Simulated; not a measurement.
# AlN2+ (triplet): inputs that go wrong

3 inputs are run for AlN2+ (triplet) as typed; the log has to tell whether the result can be used and what must change.

Method: the settings change from run to run; program: unnamed code, Gaussian basis.

36 further runs of the same task are left out: 14 for a known fault of the program, 9 that didn't finish, 13 set aside as unsound or not needed.

**1. The system**

The geometry is a PBE0/def2-TZVP stationary point (not a proven minimum) of the parent state, kept for this charge and spin.

3 atoms, charge 1, spin multiplicity 3.

Atoms are counted from 1 here; the program's logs count them from 0.

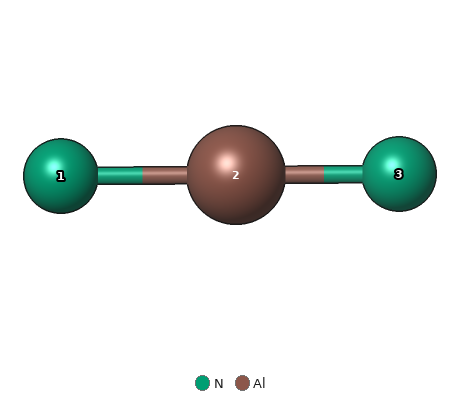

The structure; nitrogen teal, aluminium brown; atoms are numbered from 1 in the order of the file.

**2. Attempt 1**

Contents of in.yaml:

```yaml
crystal:
  periodic: [false, false, false]
  atoms:
    - {symbol: N, position_ang: [0.000000, 0.000000, 1.825500]}
    - {symbol: Al, position_ang: [0.000000, 0.000000, -0.043000]}
    - {symbol: N, position_ang: [0.000000, 0.000000, -1.782500]}
basis:
  gaussian: {orbitals: STO-3G, point_charges: [{charge: 1.00, position_ang: [3.917, 0.352, -0.824]}]}
total_charge: 1
magnetization: {spin_polarized: false, initial_magnetization: 2}
correlation: {method: fic_mrcisd_q, electrons: all, active_space: {window: {electrons: 12, orbitals: 7}, states: [{multiplicity: 3, weights: [1, 0.5, 1]}]}}
```

On the command line:

```
> dft run in.yaml --threads 1 --pin off --events-out ev --progress --plain --max-ram 2393MiB
```

Output:

```text
Functional definition: HF
  name "HF"
  cite "Fock, Z. Phys. 61, 126 (1930) doi:10.1007/BF01340294"
  parent pbe
  exchange = exact_x
  correlation = 0
318 factors; integrals over basis functions are off by at most 2.7e-8 eV
mean field evaluation 1: about -9403.4721 eV, gradient 3.7e1 eV
mean field evaluation 2: about -9403.4805 eV, gradient 3.7e1 eV
mean field evaluation 4: about -9406.1519 eV, gradient 2.8e1 eV
mean field evaluation 8: about -9410.4560 eV, gradient 1.1e1 eV
mean field evaluation 16: about -9414.6301 eV, gradient 4.4e0 eV
mean field evaluation 32: about -9415.1071 eV, gradient 8.6e-2 eV
mean field evaluation 64: about -9415.2503 eV, gradient 4.6e-2 eV
mean field evaluation 96: about -9415.2387 eV, gradient 1.1e0 eV
mean field evaluation 128: about -9415.0337 eV, gradient 1.2e-3 eV
mean field -9415.24891216 eV, -346.0040156369 hartree, gradient 1.7e-6 eV, S^2 2.000000; 15 other end points of the search recorded, 0 dependent functions left out
[... 1 line left out ...]
state -9415.14366553 eV, -346.0001478946 hartree
state -9412.38829000 eV, -345.8988897116 hartree
state -9412.32144538 eV, -345.8964332169 hartree
contracted CI cycle   1: correlation 0.00000000 eV, 0.0000000000 hartree, residual 1.15e1 eV
contracted CI cycle   2: correlation -2.46927178 eV, -0.0907440643 hartree, residual 4.37e0 eV
contracted CI cycle   3: correlation -2.84684675 eV, -0.1046196885 hartree, residual 1.28e0 eV
contracted CI cycle   4: correlation -2.89660703 eV, -0.1064483449 hartree, residual 6.73e-1 eV
contracted CI cycle   5: correlation -2.91223045 eV, -0.1070224950 hartree, residual 4.75e-1 eV
contracted CI cycle   6: correlation -2.92387092 eV, -0.1074502745 hartree, residual 4.02e-1 eV
contracted CI cycle   7: correlation -2.93004333 eV, -0.1076771063 hartree, residual 2.83e-1 eV
contracted CI cycle   8: correlation -2.93329802 eV, -0.1077967138 hartree, residual 2.34e-1 eV
contracted CI cycle   9: correlation -2.93538911 eV, -0.1078735601 hartree, residual 1.79e-1 eV
contracted CI cycle  10: correlation -2.93648849 eV, -0.1079139616 hartree, residual 1.25e-1 eV
contracted CI cycle  11: correlation -2.93683029 eV, -0.1079265225 hartree, residual 6.71e-2 eV
contracted CI cycle  12: correlation -2.93689429 eV, -0.1079288745 hartree, residual 3.36e-2 eV
contracted CI cycle  13: correlation -2.93691079 eV, -0.1079294807 hartree, residual 1.44e-2 eV
contracted CI cycle  14: correlation -2.93691452 eV, -0.1079296180 hartree, residual 6.91e-3 eV
contracted CI cycle  15: correlation -2.93691542 eV, -0.1079296510 hartree, residual 3.17e-3 eV
contracted CI cycle  16: correlation -2.93691565 eV, -0.1079296596 hartree, residual 1.65e-3 eV
state -9415.14366553 eV, -346.0001478946 hartree; corrected -9418.47142196 eV, -346.1224406879 hartree
contracted CI cycle   1: correlation 0.00000000 eV, 0.0000000000 hartree, residual 1.14e1 eV
contracted CI cycle   2: correlation -2.62217597 eV, -0.0963631897 hartree, residual 4.95e0 eV
contracted CI cycle   3: correlation -3.11447128 eV, -0.1144547084 hartree, residual 2.16e0 eV
contracted CI cycle   4: correlation -3.34873939 eV, -0.1230639028 hartree, residual 2.11e0 eV
contracted CI cycle   5: correlation -3.59070278 eV, -0.1319558931 hartree, residual 2.10e0 eV
contracted CI cycle   6: correlation -1.93584167 eV, -0.0711408691 hartree, residual 4.33e0 eV
contracted CI cycle   7: correlation -2.42009692 eV, -0.0889369215 hartree, residual 1.77e0 eV
contracted CI cycle   8: correlation 1.62524799 eV, 0.0597267621 hartree, residual 1.50e1 eV
contracted CI cycle   9: correlation -2.41366026 eV, -0.0887003785 hartree, residual 1.41e0 eV
contracted CI cycle  10: correlation -2.69052757 eV, -0.0988750645 hartree, residual 3.31e0 eV
contracted CI cycle  11: correlation -3.25632579 eV, -0.1196677655 hartree, residual 3.35e0 eV
contracted CI cycle  12: correlation -2.19179074 eV, -0.0805468239 hartree, residual 4.05e0 eV
contracted CI cycle  13: correlation -2.60092787 eV, -0.0955823361 hartree, residual 1.74e0 eV
[... 459 lines left out ...]
contracted CI cycle 172: correlation -2.87241945 eV, -0.1055594677 hartree, residual 2.46e-2 eV
contracted CI cycle 173: correlation -2.87241831 eV, -0.1055594257 hartree, residual 1.85e-3 eV
contracted CI cycle 174: correlation -2.87241836 eV, -0.1055594276 hartree, residual 1.05e-3 eV
contracted CI cycle 175: correlation -2.87241838 eV, -0.1055594286 hartree, residual 1.05e-3 eV
contracted CI cycle 176: correlation -2.87241843 eV, -0.1055594303 hartree, residual 1.70e-3 eV
contracted CI cycle 177: correlation -2.87241893 eV, -0.1055594485 hartree, residual 1.10e-2 eV
contracted CI cycle 178: correlation -2.87241828 eV, -0.1055594247 hartree, residual 2.27e-3 eV
contracted CI cycle 179: correlation -2.87241836 eV, -0.1055594278 hartree, residual 1.44e-3 eV
contracted CI cycle 180: correlation -2.87241842 eV, -0.1055594301 hartree, residual 1.75e-3 eV
contracted CI cycle 181: correlation -2.87241864 eV, -0.1055594381 hartree, residual 4.78e-3 eV
contracted CI cycle 182: correlation -2.87241748 eV, -0.1055593953 hartree, residual 9.70e-3 eV
contracted CI cycle 183: correlation -2.87241814 eV, -0.1055594196 hartree, residual 2.50e-3 eV
contracted CI cycle 184: correlation -2.87241829 eV, -0.1055594251 hartree, residual 2.45e-3 eV
contracted CI cycle 185: correlation -2.87241855 eV, -0.1055594348 hartree, residual 4.71e-3 eV
contracted CI cycle 186: correlation -2.87241750 eV, -0.1055593962 hartree, residual 7.87e-3 eV
contracted CI cycle 187: correlation -2.87241802 eV, -0.1055594153 hartree, residual 2.44e-3 eV
contracted CI cycle 188: correlation -2.87241813 eV, -0.1055594194 hartree, residual 1.81e-3 eV
contracted CI cycle 189: correlation -2.87241823 eV, -0.1055594228 hartree, residual 1.91e-3 eV
contracted CI cycle 190: correlation -2.87241846 eV, -0.1055594316 hartree, residual 5.24e-3 eV
contracted CI cycle 191: correlation -2.87241795 eV, -0.1055594127 hartree, residual 3.80e-3 eV
contracted CI cycle 192: correlation -2.87241811 eV, -0.1055594184 hartree, residual 1.47e-3 eV
contracted CI cycle 193: correlation -2.87241816 eV, -0.1055594202 hartree, residual 1.35e-3 eV
contracted CI cycle 194: correlation -2.87241826 eV, -0.1055594242 hartree, residual 2.98e-3 eV
contracted CI cycle 195: correlation -2.87241770 eV, -0.1055594036 hartree, residual 6.87e-3 eV
contracted CI cycle 196: correlation -2.87241803 eV, -0.1055594156 hartree, residual 1.80e-3 eV
contracted CI cycle 197: correlation -2.87241809 eV, -0.1055594178 hartree, residual 1.29e-3 eV
contracted CI cycle 198: correlation -2.87241814 eV, -0.1055594197 hartree, residual 1.60e-3 eV
contracted CI cycle 199: correlation -2.87241966 eV, -0.1055594756 hartree, residual 3.61e-2 eV
contracted CI cycle 200: correlation -2.87241802 eV, -0.1055594153 hartree, residual 1.78e-3 eV
contracted CI cycle 201: correlation -2.87241807 eV, -0.1055594170 hartree, residual 9.67e-4 eV
contracted CI cycle 202: correlation -2.87241809 eV, -0.1055594177 hartree, residual 6.98e-4 eV
contracted CI cycle 203: correlation -2.87241810 eV, -0.1055594183 hartree, residual 9.96e-4 eV
contracted CI cycle 204: correlation -2.87241876 eV, -0.1055594425 hartree, residual 2.62e-2 eV
contracted CI cycle 205: correlation -2.87241807 eV, -0.1055594170 hartree, residual 9.99e-4 eV
contracted CI cycle 206: correlation -2.87241808 eV, -0.1055594175 hartree, residual 5.60e-4 eV
contracted CI cycle 207: correlation -2.87241809 eV, -0.1055594178 hartree, residual 5.27e-4 eV
contracted CI cycle 208: correlation -2.87241810 eV, -0.1055594183 hartree, residual 1.01e-3 eV
contracted CI cycle 209: correlation -2.87241801 eV, -0.1055594150 hartree, residual 3.41e-3 eV
contracted CI cycle 210: correlation -2.87241807 eV, -0.1055594173 hartree, residual 6.83e-4 eV
contracted CI cycle 211: correlation -2.87241808 eV, -0.1055594176 hartree, residual 4.50e-4 eV
contracted CI cycle 212: correlation -2.87241809 eV, -0.1055594178 hartree, residual 5.02e-4 eV
contracted CI cycle 213: correlation -2.87241811 eV, -0.1055594187 hartree, residual 2.15e-3 eV
contracted CI cycle 214: correlation -2.87241808 eV, -0.1055594173 hartree, residual 6.74e-4 eV
contracted CI cycle 215: correlation -2.87241808 eV, -0.1055594175 hartree, residual 3.02e-4 eV
contracted CI cycle 216: correlation -2.87241808 eV, -0.1055594175 hartree, residual 2.45e-4 eV
state -9412.32144538 eV, -345.8964332169 hartree; corrected -9415.80870832 eV, -346.0245877663 hartree
WARN: the results are in doubt because the state at -9412.38829000 eV, -345.8988897116 hartree has the weight 0.43 in contracted CI; more orbitals belong in the active space
WARN: the results are in doubt because the states' residual is 7.4e0 eV, above 2.5e-3 eV
Total energy: -9417.73941750 eV, -346.0955400202 hartree
In doubt: the state at -9412.38829000 eV, -345.8988897116 hartree has the weight 0.43 in contracted CI; more orbitals belong in the active space
In doubt: the states' residual is 7.4e0 eV, above 2.5e-3 eV
```

It took 18 s on 1 thread of Intel Xeon 6975P-C, shared host.

What is wrong: The run did not converge.

**3. Attempt 2**

Contents of in.yaml:

```yaml
crystal:
  periodic: [false, false, false]
  atoms:
    - {symbol: N, position_ang: [0.000000, 0.000000, 1.825500]}
    - {symbol: Al, position_ang: [0.000000, 0.000000, -0.043000]}
    - {symbol: N, position_ang: [0.000000, 0.000000, -1.782500]}
basis:
  gaussian: {orbitals: cc-pVDZ}
total_charge: 1
magnetization: {spin_polarized: false, initial_magnetization: 2}
correlation: {active_space: {window: {electrons: 2, orbitals: 200}}}
```

The command is unchanged.

Output:

```text
Functional definition: HF
  name "HF"
  cite "Fock, Z. Phys. 61, 126 (1930) doi:10.1007/BF01340294"
  parent pbe
  exchange = exact_x
  correlation = 0
454 factors; integrals over basis functions are off by at most 3.6e-4 eV
mean field evaluation 1: about -9521.1566 eV, gradient 4.5e1 eV
mean field evaluation 2: about -9521.1597 eV, gradient 4.5e1 eV
mean field evaluation 4: about -9524.9350 eV, gradient 2.5e1 eV
mean field evaluation 8: about -9531.2569 eV, gradient 1.1e1 eV
mean field evaluation 16: about -9532.0253 eV, gradient 3.7e-1 eV
mean field evaluation 32: about -9531.9789 eV, gradient 5.4e-2 eV
mean field evaluation 64: about -9532.0207 eV, gradient 5.3e-1 eV
mean field evaluation 96: about -9529.4733 eV, gradient 6.4e0 eV
mean field evaluation 128: about -9530.3981 eV, gradient 6.6e-1 eV
mean field -9532.02756748 eV, -350.2955520647 hartree, gradient 2.2e-6 eV, S^2 2.000000; 11 other end points of the search recorded, 0 dependent functions left out
reference -9532.02756748 eV, -350.2955520647 hartree; 14, 12 occupied and 32, 34 virtual orbitals, 454 factors
Error: 2 electrons in 200 orbitals form no window around the highest filled level of the reference
```

Wall time 1.2 s (1 thread of Intel Xeon 6975P-C, shared host).

Diagnosis: The run stopped with an error. The active window can't be built from these electrons and orbitals. Cure: choose counts that fit the spin, the electrons and the basis.

**4. Attempt 3**

Contents of in.yaml:

```yaml
crystal:
  periodic: [false, false, false]
  atoms:
    - {symbol: N, position_ang: [0.000000, 0.000000, 1.825500]}
    - {symbol: Al, position_ang: [0.000000, 0.000000, -0.043000]}
    - {symbol: N, position_ang: [0.000000, 0.000000, -1.782500]}
basis:
  gaussian: {orbitals: 6-31G}
total_charge: 1
magnetization: {spin_polarized: false, initial_magnetization: 2}
hamiltonian: {xc: r2scan}
correlation: {active_space: {window: {electrons: 4, orbitals: 4}}}
scf: {lower_state_search: off}
```

Same command.

Output:

```text
Error: invalid value for `correlation.active_space`: it starts from restricted Hartree–Fock orbitals; set hamiltonian.xc: hf without magnetization.spin_polarized
```

Run time: 0.03 s. Hardware: 1 thread of Intel Xeon 6975P-C, shared host.

Diagnosis: The run was refused. An active space is asked on a functional's orbitals. To mend it, start from Hartree-Fock.

**5. How the runs ended**

```
attempt                  level                ended                                                               cause    time
      1  MRCISD+Q(12,7)/STO-3G        not converged                                                         see the log    18 s
      2  CASSCF(2,200)/cc-pVDZ  stopped by an error  the active window can't be built from these electrons and orbitals   1.2 s
      3      CASSCF(4,4)/6-31G              refused                 an active space is asked on a functional's orbitals  0.03 s
```

1 not converged, 1 stopped by an error, 1 refused.
